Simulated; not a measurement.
# V_O(2) in HfO₂ by r²SCAN and HSE06

An O vacancy (V_O(2)) in HfO₂ (P2₁/c), in a supercell of 96 atoms, run with r²SCAN and with HSE06, both on r²SCAN geometries, the first with 2 × 2 × 2 k-points, the second with the zone centre alone. Chemical potentials are those of the pure elements in each functional. For O this is the O-rich limit, where the defect costs the most; other conditions shift all charge states alike. Each panel has its own valence edge at zero. The table lists the levels that lie inside the gap in both.

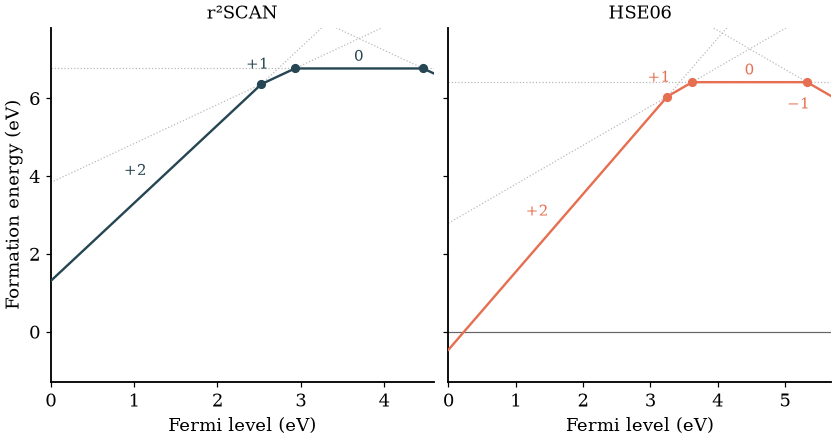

| level above the valence edge (eV) | r²SCAN | HSE06 |
| --- | --- | --- |
| ε(+2/+1) | 2.53 | 3.25 |
| ε(+1/0) | 2.93 | 3.62 |
| ε(0/−1) | 4.47 | 5.33 |
| gap | 4.60 | 5.69 |

The gap opens from 4.60 eV in r²SCAN to 5.69 eV in HSE06. Through the gap the lowest state goes +2 → +1 → 0 → −1 in both. Of the levels inside both gaps, counted from each one's valence edge, ε(0/−1) moves the most, up by 0.86 eV. Under these conditions the neutral defect costs 6.76 eV in r²SCAN and 6.41 eV in HSE06. The k-points differ too, so differences of a tenth of an eV needn't come from the functional. Charge states from +2 to −1 were run. Levels within about 0.2 eV of a band edge can't be told from shallow ones in a cell of 96 atoms. Where a line runs below zero the crystal would take up the defect until the Fermi level has moved. Dotted lines continue the other charge states.

Values given without a source come from calculations.

Measured cost of this study's runs, whether or not they are used above, on shared hosts:

| run | level | formula | atoms | charge | k-mesh | cutoff | hardware | runs | wall time |
| --- | --- | --- | --- | --- | --- | --- | --- | --- | --- |
| cell relaxation | r2SCAN | HfO2 | 12 | 0 | 6×6×6 | 500 eV | 1 × NVIDIA GB200 with 32 threads of Arm Neoverse V2 | 1 | 6.7 s |
| relaxation of atoms | r2SCAN | HfO2; Hf32O63 | 24 to 96 | 0 to +2 | 1×1×1 to 1×2×2 | 500 eV | 1 × NVIDIA GB200 with 32 threads of Arm Neoverse V2 | 5 | 2.5 to 6.3 s each |
| SCF | r2SCAN | HfO2 | 12 to 96 | 0 | 1×1×1 to 6×6×6 | 500 eV | 1 × NVIDIA GB200 with 32 threads of Arm Neoverse V2 | 2 | 1.9 to 2.2 s each |
| relaxation of atoms | r2SCAN, spin-polarised | Hf32O63 | 95 | -1 to +1 | 1×1×1 | 500 eV | 1 × NVIDIA GB200 with 32 threads of Arm Neoverse V2 | 2 | 8.7 to 12 s each |
| SCF and fields at the nuclei, from a saved state | r2SCAN, spin-polarised | Hf32O63 | 95 | -1 to +1 | 2×2×2 | 500 eV | 1 × NVIDIA GB200 with 32 threads of Arm Neoverse V2 | 2 | 15 s each |
| SCF, from a saved state | r2SCAN | Hf32O63 | 95 | 0 to +2 | 2×2×2 | 500 eV | 1 × NVIDIA GB200 with 32 threads of Arm Neoverse V2 | 2 | 5.7 to 5.8 s each |
| SCF and bands | r2SCAN | HfO2 | 24 | 0 | 2×4×4 | 500 eV | 1 × NVIDIA GB200 with 32 threads of Arm Neoverse V2 | 1 | 7.6 s |
| place-levels (post-processing) | r2SCAN | Hf32O63 | 95 | 0 | – | – | 32 threads of Arm Neoverse V2 | 1 | 0.27 s |
| SCF and fields at the nuclei | HSE06, spin-polarised | Hf32O63 | 95 | -1 to +1 | 1×1×1 | 420 eV | 1 × NVIDIA GB200 with 32 threads of Arm Neoverse V2 | 2 | 24 to 27 s each |
| SCF | HSE06 | Hf32O63 | 95 | 0 to +2 | 1×1×1 | 420 eV | 1 × NVIDIA GB200 with 32 threads of Arm Neoverse V2 | 2 | 10 to 11 s each |
| SCF and bands | HSE06 | HfO2 | 12 | 0 | 2×2×2 | 420 eV | 1 × NVIDIA GB200 with 32 threads of Arm Neoverse V2 | 1 | 1.8 min |
| place-levels (post-processing) | HSE06 | Hf32O63 | 95 | 0 | – | – | 32 threads of Arm Neoverse V2 | 1 | 0.25 s |

Each time is that of one step. Some steps read the files of earlier runs, which need not all be listed here.
